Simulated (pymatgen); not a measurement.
# Diffraction lines of CuAu₃

CuAu₃ (space group Pm3̄m, No. 221), with a = 3.980 Å. What is shown is a simulation from the crystal structure: Co Kα₁ radiation (1.7890 Å), from 10° to 120°, kinematic theory, B factors of 0.4 to 0.5 Å². Lines under 0.5 % of the strongest are left out.

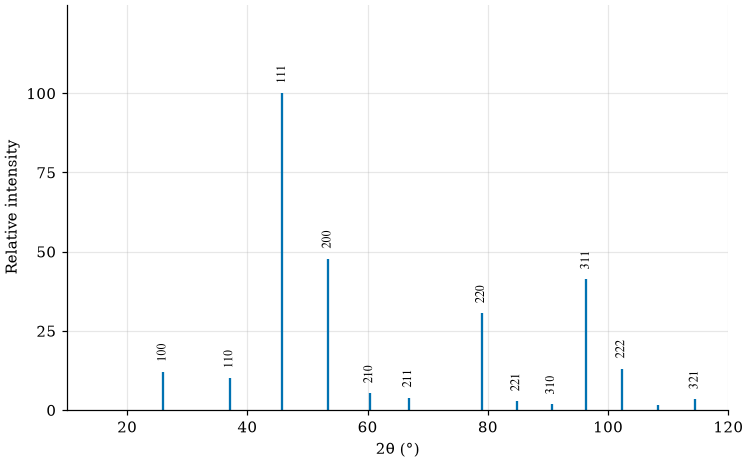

The strongest line is (111) at 2θ = 45.82°, which by Bragg's law belongs to a spacing of 2.298 Å. The next strongest, (200) at 53.42°, reaches 48 % of it. In a cubic cell a = d√(h² + k² + l²); (100) at 25.98° has d = 3.9800 Å and so gives a = 3.9800 × √1 = 3.980 Å. Towards low angles the pattern ends with (100) at 25.98°, from planes 3.980 Å apart.

Run time: 1.2 s on 1 thread of Arm Neoverse V2, shared host (pymatgen, X-ray powder pattern, CuAu3).
